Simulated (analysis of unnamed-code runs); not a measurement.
# Gap states of Si_As(2) in a monolayer of SiAs₂

Si on an As site (Si_As(2)) in a single layer of SiAs₂, cut from the Pbam crystal, in a cell of 36 atoms before the defect (LDA). Dots mark filled levels, one electron each. The number in brackets tells inequivalent sites apart, in the order of the run's input.

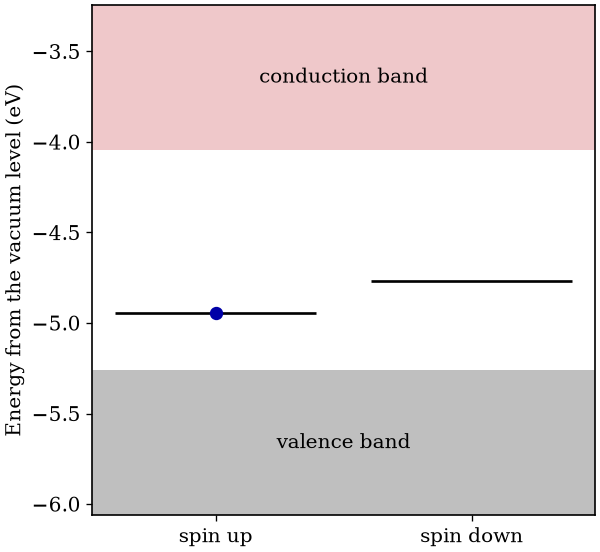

The host's gap runs from 5.26 to 4.04 eV below the vacuum, so it is 1.22 eV wide. LDA makes the gap too small as a rule. More than 0.15 eV from its edges the defect has one filled level, 0.32 eV (spin up) above the valence edge, and one empty one, 0.49 eV (spin down) above the valence edge. With a total moment of 1 μB the two spins have different levels. Only a total moment of 1 μB was run, so a state with another moment may lie lower. The layer was cut from the bulk crystal; whether it can stand alone isn't tested. These are one-particle levels of the neutral defect at the zone centre; they show where charge could go, not at which Fermi level the charge changes.

Values given without a source come from calculations.

Measured cost of this study's runs, whether or not they are used above (cutoff 420 eV), all on 4 threads of Arm Neoverse V2, shared host:

| run | level | formula | atoms | k-mesh | wall time |
| --- | --- | --- | --- | --- | --- |
| cell relaxation | LDA | SiAs2 | 12 | 9×3×1 | 2.9 min |
| SCF | LDA | SiAs2 | 36 | 1×1×1 | 8.5 s |
| SCF | LDA | SiAs2 | 36 | 2×2×1 | 28 s |
| relaxation of atoms | LDA | SiAs2 | 36 | 2×2×1 | 1.7 min |
| SCF and bands | LDA | SiAs2 | 12 | 6×2×1 | 3.4 min |
| relaxation of atoms | LDA, spin-polarised | Si13As23 | 36 | 2×2×1 | 5.5 min |
| SCF and DOS | LDA, spin-polarised | Si13As23 | 36 | 2×2×1 | 5.5 min |
